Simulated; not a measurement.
**Collinear magnetic orders of GdPd3**

Aim: find out whether GdPd3 carries moments, and which collinear order costs least.

Main program and level: unnamed code; PBE with U = 6 eV on Gd f; plane-wave spin-polarised DFT, collinear, PAW, self-consistent single point; PAW set soft_1.

The database entry behind the starting cell differs from later determinations by our own check (about 0.3 % short), so it need not match the best structure at ambient conditions.

### Step 1. The starting structure

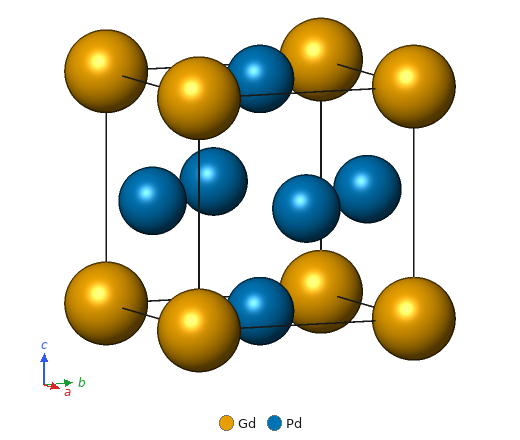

The starting structure, seen slightly off an axis (gadolinium orange, palladium blue). Some periodic images of atoms are drawn too.

### Step 2. Run 1 (ferro +)

A self-consistent run from these starting moments shows which magnetic state they lead to.

All moments start parallel, the simplest order.

The input, input.yaml:

```yaml
crystal:
  lattice:
    - [4.08, 0.0, 0.0]
    - [0.0, 4.08, 0.0]
    - [0.0, 0.0, 4.08]
  atoms:
    - { symbol: Gd, position: [0.0, 0.0, 0.0], spin: 7.0 }
    - { symbol: Pd, position: [0.0, 0.5, 0.5] }
    - { symbol: Pd, position: [0.5, 0.0, 0.5] }
    - { symbol: Pd, position: [0.5, 0.5, 0.0] }
magnetization:
  spin_polarized: true
kpoints:
  mp_grid: { grid: [8, 8, 8] }
hamiltonian:
  xc: pbe
  hubbard:
    sites: [{ species: Gd, l: f, u_eff: 6.0 }]
    projectors: ortho-atomic
  pseudopotentials: { kind: paw, paw: { folder: soft_1 } }
scf:
  occupations: { method: fermi_dirac, width: 0.05 }
  lower_state_search: "off"
checkpoint:
  write: ground.run
  compress: false
  write_wavefunctions: false
  write_every: 100000
output:
  write_density: true
  write_potential: true
  elf: true
  volumetric_format: npy
```

Started as:

```bash
> dft run input.yaml --threads 4 --pin off --max-ram 8192MiB --backend cpu --events-out ev --progress --plain --runs-dir out
```

Numbers of over 12 decimals in the logs are rounded to 6 here.

Log:

```text
Engine: dft, x86_64-unknown-linux-gnu
Pseudopotentials: kind: paw
Pseudopotential: Gd, paw, valence charge 18, recommended cutoff 420 eV (normal), soft_1/Gd.paw
Pseudopotential: Pd, paw, valence charge 18, recommended cutoff 420 eV (normal), soft_1/Pd.paw
Functional definition: PBE
  parameter kappa = 0.804
  parameter beta = 0.066725
  exchange = pbe_x(kappa = kappa, mu = beta*pi^2/3)
  correlation = pbe_c(beta = beta)
Crystal: 4 atoms, lattice volume = 67.917 Å³
Basis set: ecut = 420 eV, 1357 PW (Γ)
Bands: 48, of which v1, the nominal top of the filled ones, is band 36 counted from 1 (35 counted from 0)
Symmetry: 48 space group operations
Space group: Pm-3m (ITA 221), of the structure as read, at distance tolerance 4.1e-5 Å
Magnetic group: BNS 221.92 (UNI 1594), of the structure as read, at distance tolerance 4.1e-5 Å
k-points: 35 of 512
Non-local potential: Gd, projectors of the file, l = 0: 3, l = 1: 2, l = 2: 2, l = 3: 3
Non-local potential: Pd, projectors of the file, l = 0: 2, l = 1: 2, l = 2: 2, l = 3: 1
PAW form: soft (Blöchl's): semilocal exchange-correlation on the pseudo side does not see the compensation charge
PAW one-centre angular grid: Gd, 590 points (default); XC on 64 Gauss nodes
PAW one-centre angular grid: Pd, 590 points (default); XC on 64 Gauss nodes
Initial density: superposition of atomic densities (chi_scale 0.1, normalization cell, long waves kept (reshape's long-wave potential 0.00 eV rms))
Starting moments: Σ|m| = 7 μB on 1 of 4 sites
Initial wavefunctions: pseudopotential atomic-orbital guess
Functional: x = pbe(κ = 0.804, μ = 0.219515), c = pbe(β = 0.066725)
SCF iter   1: F=—  HF=-30273.278671 eV  |F-HF|=—  |Δ(HF+E_count)|=         —  Δρ=5.68e-1 (↑2.94e-1 ↓5.68e-1)  dr2=7.22e2  dr2_m=1.99e1  M=1.505 μB ∫|m|=1.848 μB  β_m=0.30  ethr=3.10e-3  ⟨swp⟩=6.1  Hψ=11711  notcnv=0
preconditioner: auto → Kerker (q_TF=auto, 2.755 Å⁻¹)  [metal: Δε(μ)=0.018 eV  Ē_g=9.324 eV  σ=0.050 eV  W_gap=0.09  n_scr=26 (ndim 8)  ℏωp=30.6 eV  f_vac=0.000  D(μ)=7.39/eV (n_scr^D=92)]
spin=Collinear: Kerker preconditioning applied to the charge; magnetization (m = ρ↑ − ρ↓) channel mixes plain (no charge-response kernel on spin).
SCF iter   2: F=—  HF=-30333.015282 eV  |F-HF|=—  |Δ(HF+E_count)|=    5.97e1  Δρ=6.26e-1 (↑6.26e-1 ↓3.44e-1)  dr2=6.13e2  dr2_m=1.42e1  M=0.754 μB ∫|m|=0.808 μB  β_m=0.30  ethr=3.10e-3  ⟨swp⟩=9.6  Hψ=12003  notcnv=1  defer=202
SCF iter   3: F=—  HF=-30250.473447 eV  |F-HF|=—  |Δ(HF+E_count)|=    8.25e1  Δρ=3.12e-1 (↑1.51e-1 ↓3.12e-1)  dr2=1.48e1  dr2_m=3.29e1  M=6.463 μB ∫|m|=6.714 μB  β_m=1.00  ethr=3.10e-3  ⟨swp⟩=5.3  Hψ=9533  notcnv=0  defer=183
SCF iter   4: F=—  HF=-30243.893668 eV  |F-HF|=—  |Δ(HF+E_count)|=    6.58e0  Δρ=7.14e-2 (↑4.82e-2 ↓7.14e-2)  dr2=5.95e-1  dr2_m=2.10e0  M=7.101 μB ∫|m|=7.366 μB  β_m=1.00  ethr=3.10e-3  ⟨swp⟩=4.9  Hψ=8351  notcnv=0  defer=196
SCF iter   5: F=—  HF=-30247.384283 eV  |F-HF|=—  |Δ(HF+E_count)|=    3.49e0  Δρ=1.15e-2 (↑1.15e-2 ↓5.35e-3)  dr2=8.94e-2  dr2_m=1.68e-2  M=7.084 μB ∫|m|=7.305 μB  β_m=0.30  ethr=8.26e-4  ⟨swp⟩=2.9  Hψ=6337  notcnv=0  defer=200
Mixer restart at iter 5: flushing history
spin-set hold released at iteration 5 (site moments contracting): the magnetisation degrees of freedom join the quasi-Newton model from the next iteration; the mixer history was flushed
SCF iter   6: F=—  HF=-30251.070805 eV  |F-HF|=—  |Δ(HF+E_count)|=    3.69e0  Δρ=4.45e-3 (↑4.45e-3 ↓3.97e-3)  dr2=3.65e-2  dr2_m=1.09e-3  M=7.065 μB ∫|m|=7.309 μB  β_m=0.61  ethr=1.24e-4  ⟨swp⟩=4.1  Hψ=7049  notcnv=0  defer=215
SCF iter   7: F=—  HF=-30254.399430 eV  |F-HF|=—  |Δ(HF+E_count)|=    3.33e0  Δρ=4.12e-3 (↑2.51e-3 ↓4.12e-3)  dr2=2.48e-2  dr2_m=1.08e-3  M=7.033 μB ∫|m|=7.286 μB  β_m=0.55  ethr=5.06e-5  ⟨swp⟩=3.5  Hψ=7078  notcnv=0  defer=198
SCF iter   8: F=—  HF=-30254.388620 eV  |F-HF|=—  |Δ(HF+E_count)|=   1.08e-2  Δρ=1.83e-3 (↑1.64e-3 ↓1.83e-3)  dr2=1.17e-3  dr2_m=1.64e-3  M=7.030 μB ∫|m|=7.273 μB  β_m=0.66  ethr=3.45e-5  ⟨swp⟩=3.0  Hψ=6442  notcnv=0  defer=195
SCF iter   9: F=—  HF=-30254.389439 eV  |F-HF|=—  |Δ(HF+E_count)|=   8.18e-4  Δρ=7.73e-4 (↑6.25e-4 ↓7.73e-4)  dr2=5.05e-4  dr2_m=2.14e-4  M=7.030 μB ∫|m|=7.270 μB  β_m=0.83  ethr=1.62e-6  ⟨swp⟩=2.0  Hψ=4671  notcnv=0  defer=195
SCF iter  10: F=—  HF=-30254.389601 eV  |F-HF|=—  |Δ(HF+E_count)|=   1.62e-4  Δρ=2.22e-4 (↑2.22e-4 ↓1.85e-4)  dr2=1.01e-4  dr2_m=1.18e-6  M=7.030 μB ∫|m|=7.266 μB  β_m=0.83  ethr=7.01e-7  ⟨swp⟩=2.2  Hψ=4782  notcnv=0  defer=195
SCF iter  11: F=—  HF=-30254.389587 eV  |F-HF|=—  |Δ(HF+E_count)|=   1.38e-5  Δρ=7.42e-5 (↑6.90e-5 ↓7.42e-5)  dr2=1.92e-5  dr2_m=2.44e-7  M=7.030 μB ∫|m|=7.266 μB  β_m=0.92  ethr=1.41e-7  ⟨swp⟩=2.2  Hψ=4868  notcnv=0  defer=195
SCF iter  12: F=—  HF=-30254.389586 eV  |F-HF|=—  |Δ(HF+E_count)|=   9.79e-7  Δρ=1.85e-5 (↑1.84e-5 ↓1.85e-5)  dr2=1.62e-6  dr2_m=2.26e-8  M=7.030 μB ∫|m|=7.266 μB  β_m=0.96  ethr=2.66e-8  ⟨swp⟩=2.2  Hψ=4525  notcnv=0  defer=195
iter 13 met the thresholds in force, and the SCF goes on: an eigenvalue changes by 0.62 meV, over its tolerance of 0.50 meV (output.eigenvalues, Limitations)
SCF iter  13: F=-30254.389586 eV  HF=-30254.389586 eV  |F-HF|=3.57e-8  |Δ(HF+E_count)|=   3.26e-7  Δρ=3.72e-6 (↑3.72e-6 ↓2.95e-6)  dr2=5.10e-8  dr2_m=1.04e-9  M=7.030 μB ∫|m|=7.266 μB  β_m=0.98  ethr=1.39e-10  ⟨swp⟩=10.4  Hψ=14729  notcnv=0
SCF iter  14: F=-30254.389586 eV  HF=-30254.389586 eV  |F-HF|=1.16e-9  |Δ(HF+E_count)|=   9.97e-9  Δρ=8.13e-7 (↑7.16e-7 ↓8.13e-7)  dr2=2.07e-9  dr2_m=2.21e-11  M=7.030 μB ∫|m|=7.266 μB  ethr=7.08e-11  ⟨swp⟩=1.2  Hψ=8225  notcnv=0
SCF 1 converged in 14 iterations: F = -30254.389586 eV  dr2 = 2.07e-9
  greatest PAW one-centre occupation: 0.999 electrons in one spin orbital (limit 2), on the Pd atom at site 1 (counted from 0), in its partial waves of l = 0
SCF converged after 14 iterations
an eigenvalue changed by more than its tolerance at an iteration that met the thresholds in force, so the SCF went on 1 time: the last check found none over its tolerance
Magnetization: 7.0300 μB (39.5150 up, 32.4850 down)
Absolute magnetization: 7.2656 μB (∫|ρ↑−ρ↓|, with the PAW one-centre terms)
Spin contamination: 0.0416 ħ² per cell (⟨S²⟩ above its minimum at these occupations)
Per-site moments (μB) at R_I (Å): [(7.022040, 1.190061), (-0.035598, 1.190061), (-0.035598, 1.190061), (-0.035598, 1.190061)]
Free energy (F): -30254.389586 eV
Harris-Foulkes:  -30254.389586 eV  (|F-HF|=1.16e-9)
Internal energy: -30254.376499 eV  (E = F + TS)
E sigma→0 (E₀):  -30254.383042 eV
Entropy (-TS):   -0.013087 eV (-3.272 meV/atom)
Fermi energy:    18.651761 eV
--- Per-component energies (eV) ---
  E_band       = -393.859529
  E_kinetic    = 1716.052982
  E_local      = -7536.787603  (includes V_loc(G=0)·N_el)
  E_nonlocal   = 1557.833006
  E_hartree    = 3071.992653
  E_xc         = -636.773132
  E_vxc        = -749.161332  (∫ρ·V_xc dr)
  E_hubbard    = 0.194874  (on-site DFT+U / exact-exchange correction)
  E_vhub       = -20.774929  (the Hubbard potential's part of the band-sum identity)
  E_paw        = -17941.298855  (= ΣΔE_a)
  E_vpaw       = -1505.006119  (= ΣTr[D̂ρ^β])
  E_aug_tail   = 0.000683  (compensation charges beyond the density's cutoff)
  E_ewald      = -10485.591104
  E_smearing   = -0.013087  (= −TS)
  E_closure    = 0.000000  (closes the sum)
  Σ components = -30254.389586   (vs F -30254.389586, Δ=0.00e0)
--- Band table (eV; the first three rows and the last of 70) ---
  k-point 0 ↑: bands = [... 32 lower, 16.3826, 17.6977, 17.6977, 18.2106, 18.6747, 18.6747, 18.6747, 22.2470, ... 8 higher]
  k-point 1 ↑: bands = [... 32 lower, 16.4537, 17.6072, 17.7152, 18.1132, 18.3785, 18.3785, 18.6750, 21.1021, ... 8 higher]
  k-point 2 ↑: bands = [... 32 lower, 16.6335, 17.3685, 17.6989, 17.6989, 17.7207, 17.8673, 18.6758, 19.5419, ... 8 higher]
  k-point 34 ↓: bands = [... 32 lower, 21.2013, 21.2013, 21.2013, 21.5750, 21.5750, 21.5750, 22.7200, 22.7200, ... 8 higher]
Occupation matrices written to <dir>
```

It took 7.1 s on 4 threads of Intel Xeon at 2.70GHz, shared host; peak memory 0.54 GiB.

Site moment by atom:

```csv
atom,site moment (μB)
Gd1,7.02
Pd2,-0.04
Pd3,-0.04
Pd4,-0.04
```

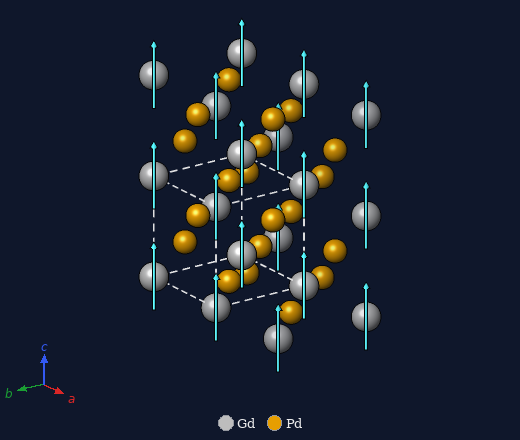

Site moment as arrows, the longest 7.02 μB. Up and down stand for the sign. Arrows give size and sign along the axis of quantisation, drawn up and down the page. 2×1×2 cells are drawn. Some periodic images of atoms are drawn too.

The run ends ferromagnetic, with moments up to 7.02 μB.

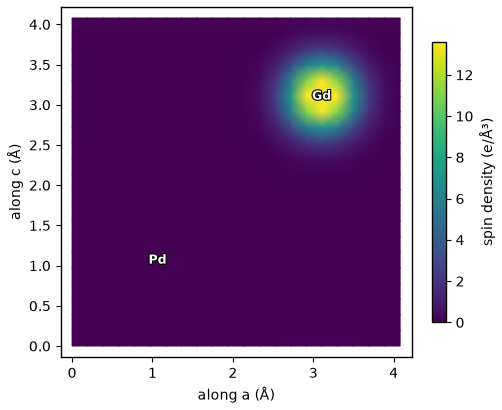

Spin density in the ac plane at fractional y = 0.000, with atoms of Gd and Pd within 0.2 Å of it. The map starts off the cell's origin, so that atoms lie inside it.

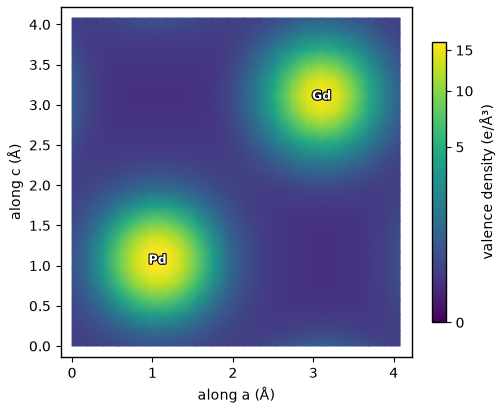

Valence density in the ac plane at fractional y = 0.000, with atoms of Gd and Pd within 0.2 Å of it. It is the smooth field of the valence electrons, not physical close to the nuclei. The map starts off the cell's origin, so that atoms lie inside it. The colour scale is stretched toward low values.

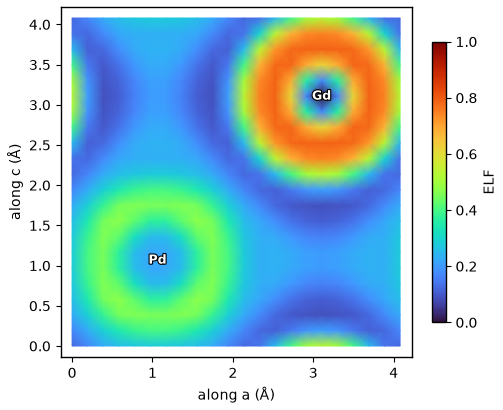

ELF in the ac plane at fractional y = 0.000, with atoms of Gd and Pd within 0.2 Å of it. It is the smooth field of the valence electrons, not physical close to the nuclei. The map starts off the cell's origin, so that atoms lie inside it.

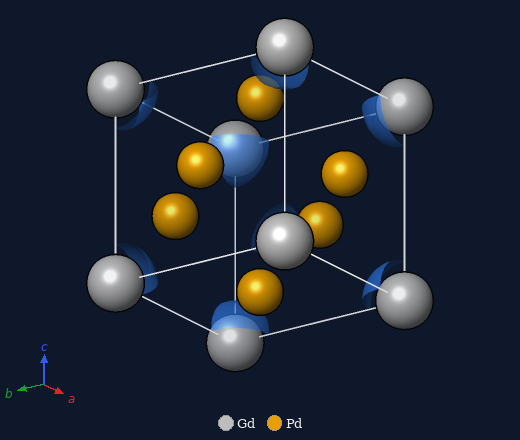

Surface of ELF = 0.71.

### Step 3. Start 2: antiferro q=(0,1/2,1/2) +−

Wavevectors q are in fractions of the reciprocal vectors of the first cell as typed.

Opposed moments come next; the k mesh has the same density, so that energies compare.

The cell is doubled to 8 atoms to hold this order.

input.yaml, the sections that differ from step 2:

```yaml
crystal:
  lattice:
    - [4.08, 0.0, 0.0]
    - [0.0, 8.16, 0.0]
    - [0.0, 4.08, 4.08]
  atoms:
    - { symbol: Gd, position: [0.0, 0.0, 0.0], spin: 7.0 }
    - { symbol: Gd, position: [0.0, 0.5, 0.0], spin: -7.0 }
    - { symbol: Pd, position: [0.0, 0.0, 0.5] }
    - { symbol: Pd, position: [0.0, 0.5, 0.5] }
    - { symbol: Pd, position: [0.5, 0.75, 0.5] }
    - { symbol: Pd, position: [0.5, 0.25, 0.5] }
    - { symbol: Pd, position: [0.5, 0.25, 0.0] }
    - { symbol: Pd, position: [0.5, 0.75, 0.0] }
kpoints:
  mp_grid: { grid: [8, 4, 8] }
# magnetization, hamiltonian, scf, checkpoint: as in step 2
# output: removed
```

Log:

```text
[...]
Crystal: 8 atoms, lattice volume = 135.835 Å³
Basis set: ecut = 420 eV, 2665 PW (Γ)
Bands: 95, of which v1, the nominal top of the filled ones, is band 72 counted from 1 (71 counted from 0)
Symmetry: 16 space group operations
[...]
k-points: 45 of 256
[...]
Starting moments: Σ|m| = 14 μB on 2 of 8 sites
Starting magnetic order: antiferromagnet; a translation exchanges its spin sublattices: spin-degenerate at every k-point
[...]
SCF iter   1: F=—  HF=-60546.690404 eV  |F-HF|=—  |Δ(HF+E_count)|=         —  Δρ=4.53e-1 (↑4.53e-1 ↓4.53e-1)  dr2=1.45e3  dr2_m=4.00e1  M=0.000 μB ∫|m|=3.357 μB  β_m=0.30  ethr=3.10e-3  ⟨swp⟩=5.7  Hψ=13792  notcnv=0  defer=183
[...]
SCF iter  15: F=-60508.787286 eV  HF=-60508.787286 eV  |F-HF|=3.83e-9  |Δ(HF+E_count)|=   2.53e-8  Δρ=8.72e-7 (↑8.72e-7 ↓8.72e-7)  dr2=5.87e-9  dr2_m=1.44e-11  M=0.000 μB ∫|m|=14.409 μB  ethr=6.94e-11  ⟨swp⟩=12.5  Hψ=21006  notcnv=0
SCF 1 converged in 15 iterations: F = -60508.787286 eV  dr2 = 5.87e-9
[...]
SCF converged after 15 iterations
Magnetization: 0.0000 μB (72.0000 up, 72.0000 down)
Absolute magnetization: 14.4138 μB (∫|ρ↑−ρ↓|, with the PAW one-centre terms)
[...]
Per-site moments (μB) at R_I (Å): [(7.030701, 1.190061), (-7.030701, 1.190061), (-5.935494594267603e-17, 1.190061), (5.935494594267603e-17, 1.190061), (-4.678386180732527e-16, 1.190061), (4.678386180732526e-16, 1.190061), (-2.0367021054493607e-16, 1.190061), (1.8337124141360505e-16, 1.190061)]
Free energy (F): -60508.787286 eV
[...]
Internal energy: -60508.766516 eV  (E = F + TS)
E sigma→0 (E₀):  -60508.776901 eV
Entropy (-TS):   -0.020770 eV (-2.596 meV/atom)
Fermi energy:    18.650212 eV
[...]
Occupation matrices written to <dir>
```

It took 20 s on 4 threads; peak memory 1.2 GiB.

Site moment by atom:

| atom | site moment (μB) |
| --- | --- |
| Gd1 | 7.03 |
| Gd2 | -7.03 |
| Pd3 | 0.00 |
| Pd4 | 0.00 |
| Pd5 | 0.00 |
| Pd6 | 0.00 |
| Pd7 | 0.00 |
| Pd8 | 0.00 |

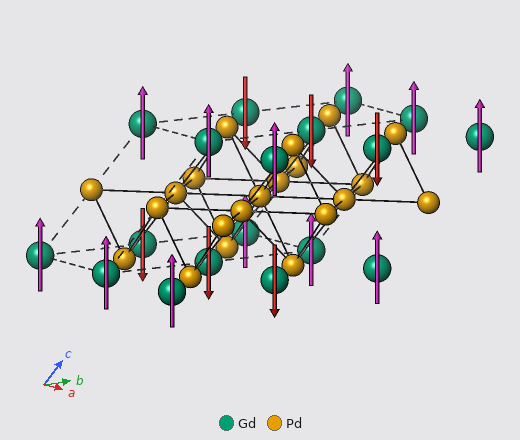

Site moment as arrows, the longest 7.03 μB. Up and down stand for the sign. Arrows give size and sign along the axis of quantisation, drawn up and down the page. The two directions have two colours. 2×1×1 cells are drawn. Some periodic images of atoms are drawn too.

The run ends antiferromagnetic, with moments up to 7.03 μB, 1.01 meV an atom below the first run in free energy.

(Part 1 of 2 ends here.)

[Logs and program files are shortened in this print: banners, set-up blocks, solver, clock and traceback lines can be left out without a mark of their own.]

[Logs are printed without paths, hosts, clocks, repeated set-up lines and the standing remarks that a program may print on its own settings, such as how far it seeks lower states.]

[Hosts, paths, dates, database ids (printed as entryN), source tags and the programs' standing remarks are cut or masked in the printed files.]

[Where a cell is said to come from a database of computed structures, the database is the Materials Project.]
